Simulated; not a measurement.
# Cr₃Se₄: which moments are parallel?

Cr₃Se₄, monoclinic, space group C2/m (No. 12). Collinear spins, PBEsol+U. Red arrows stand for moments up, blue ones for moments down; the arrows' direction in space is only a way to draw them. Other atoms are drawn small. Thin lines mark a cell that repeats in the calculation.

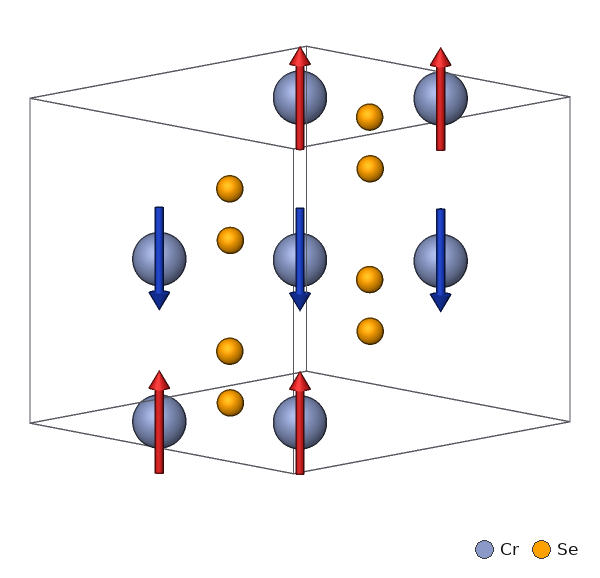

The Cr atoms carry 3.16 to 3.46 μB each, as the program attributes them to the atoms. Counted once each, as many moments point up as down, so the order is antiferromagnetic; the picture shows some atoms more than once. One run doesn't tell whether another order has a lower energy.

Run time: 3 min on 4 threads of Arm Neoverse V1, shared host (SCF, PBEsol+U, spin-polarised, Cr3Se4, 14 atoms, k-mesh 8×5×5, cutoff 420 eV).
